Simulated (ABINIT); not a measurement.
**AgI (F-43m): how ε∞ follows the gap**

The empty bands of AgI (F-43m) are shifted up rigidly by Δ, and ε∞ is computed for each shift.

It takes space group F-43m (No. 216, cubic). Conventional cell: a = 6.473 Å, b = 6.473 Å, c = 6.473 Å, α = 90.00°, β = 90.00°, γ = 90.00°. Around I on site c lie 4 Ag at 2.80 Å. Ag on site a is surrounded by 4 I at 2.80 Å.

Method: ABINIT 10.8.3, PBE, independent particles, k-mesh 9×9×9, Lorentzian half width 0.04 eV.

Launch of the response step: `optic optic.abi`. The series took 2.1 min in all, its band step included, on 4 threads of Intel(R) Xeon(R) Processor @ 2.70GHz, with other jobs on the host.

```tsv
Δ (eV)	ε∞
0.00	5.688
0.40	5.322
0.80	?
1.20	4.771
1.60	4.555
2.00	4.365
```

With one effective transition at E₀ and fixed dipole strength, ε∞ − 1 = A/(E₀ + Δ), so 1/(ε∞ − 1) is linear in Δ.

Working, on the rows shown:

| x = Δ (eV) | y = 1/(ε∞ − 1) |
| --- | --- |
| 0 | 0.213311 |
| 0.4 | 0.231374 |
| 1.2 | 0.265182 |
| 1.6 | 0.281294 |
| 2 | 0.297177 |

Means: x̄ = 1.04, ȳ = 0.25767. Σ(x − x̄)(y − ȳ) = 0.1153, Σ(x − x̄)² = 2.752. Slope = 0.1153 / 2.752 = 0.0419; intercept = ȳ − slope · x̄ = 0.21409. Turned back into ε∞, the line misses the rows shown by at most 0.017.

Fill in the last column of the withheld row.

At x = 0.8 the line gives y = 0.24761, that is 5.039. The run gave 5.023, so the interpolation is off by 0.016, 1.2 % of the range in the table.

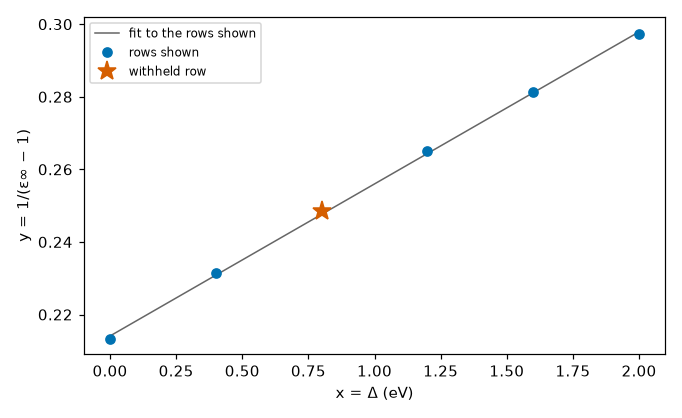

Refitted with all rows, the slope is 0.04184 and the intercept 0.21432. These give E₀ = intercept/slope = 5.1 eV, far above the least direct gap of 1.34 eV: most of the screening comes from transitions well over the edge. Over the first step ε∞ falls by 16 % per eV. The cell comes from an older database entry, whose edges can be off by a per cent or so. Excitons are left out and so are local fields; PBE gaps are as a rule too small. The values come from a sum over the points of one k-mesh and carry its error, which grows as the direct gap shrinks. Spin-orbit coupling is left out.

[Logs are printed without paths, hosts, clocks, repeated set-up lines and the standing remarks that a program may print on its own settings, such as how far it seeks lower states.]
